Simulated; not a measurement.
# The band structure of GdBr

A single layer of GdBr with a hexagonal cell, 6.7 Å from its lowest to its highest nuclei; a = 3.714 Å in the plane. The bands below were computed with PBEsol+U and spin–orbit coupling (a plane-wave cutoff of 420 eV and 12 × 12 × 1 k-points). Zero is the Fermi level.

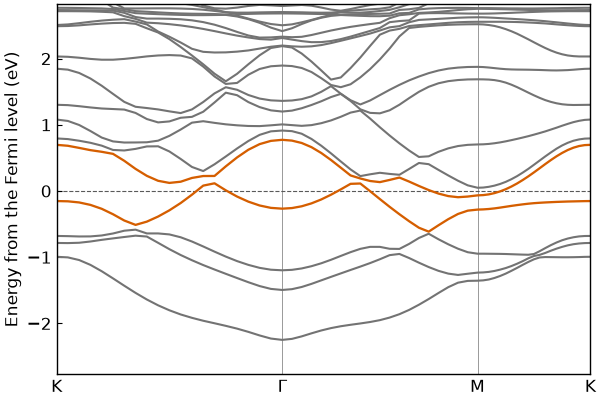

Two bands cross the Fermi level on these lines, so there is no gap. The bands overlap by only 0.21 eV, and PBEsol tends to make gaps too small, so the real material may have a small gap. The lowest of them runs from −0.61 eV between M and Γ (about 25 % of the way from M) to 0.12 eV between Γ and K (about 30 % of the way from Γ). Another, higher up, runs from −0.09 eV between M and Γ (about 10 % of the way from M) to 0.77 eV at Γ.

Measured cost: 3.7 min on 4 threads of Arm Neoverse V2, shared host (SCF and bands, PBEsol+U, spin-orbit, GdBr, 4 atoms, k-mesh 12×12×1, cutoff 420 eV).
